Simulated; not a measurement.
# GaSe: valence photoemission at four photon energies

GaSe, trigonal, space group R3m (No. 160), with a = 3.774 Å and c = 26.114 Å. Computed with LDA (a plane-wave cutoff of 420 eV and 8 × 8 × 8 k-points); the density of states was taken on 12 × 12 × 12 k-points. Each shell's density of states is weighted with its atomic cross section and its angular factor (unpolarised light, analyser at 90°) and broadened (Gaussian of 0.6 eV, Lorentzian of 0.1 eV growing by 0.05 eV per eV of depth).

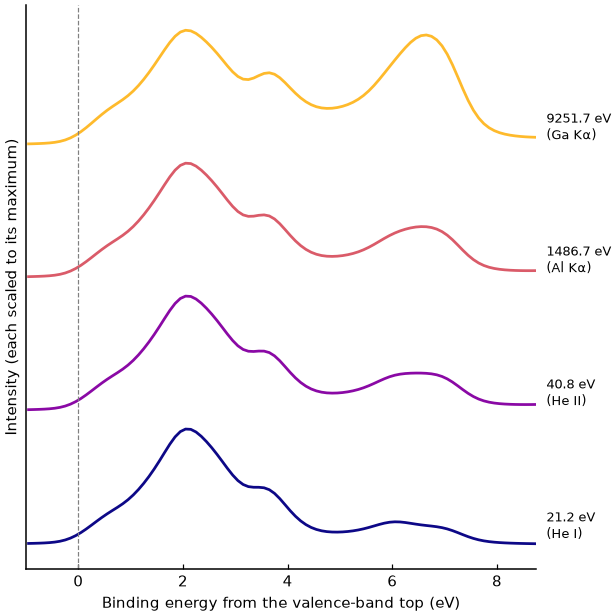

Shares of the plotted intensity:

| photon energy | Se 4p (%) | Ga 4s (%) | Se 4s (%) | Ga 4p (%) |
| --- | --- | --- | --- | --- |
| 21.2 eV (He I) | 95 | 0 | 0 | 5 |
| 40.8 eV (He II) | 76 | 9 | 2 | 6 |
| 1486.7 eV (Al Kα) | 67 | 14 | 6 | 7 |
| 9251.7 eV (Ga Kα) | 47 | 33 | 15 | 4 |

Ga 4s gives 0 % of the plotted intensity at 21.2 eV and 33 % at 9251.7 eV. Other strong lines lie outside the plot: Se 4s at 12.5 eV (with 9251.7 eV photons) and Ga 3d at 14.7 eV (with 40.8, 1486.7 and 9251.7 eV photons). Measured levels of such inner shells lie deeper.

The levels are Kohn–Sham ones, so measured peaks can lie elsewhere, and satellites and background are missing.

Cost of the run (SCF, fields at the nuclei and DOS, LDA, GaSe, 4 atoms, k-mesh 8×8×8, cutoff 420 eV, dense mesh 12×12×12): 21 s of wall time on 8 threads of Arm Neoverse N1, shared host.
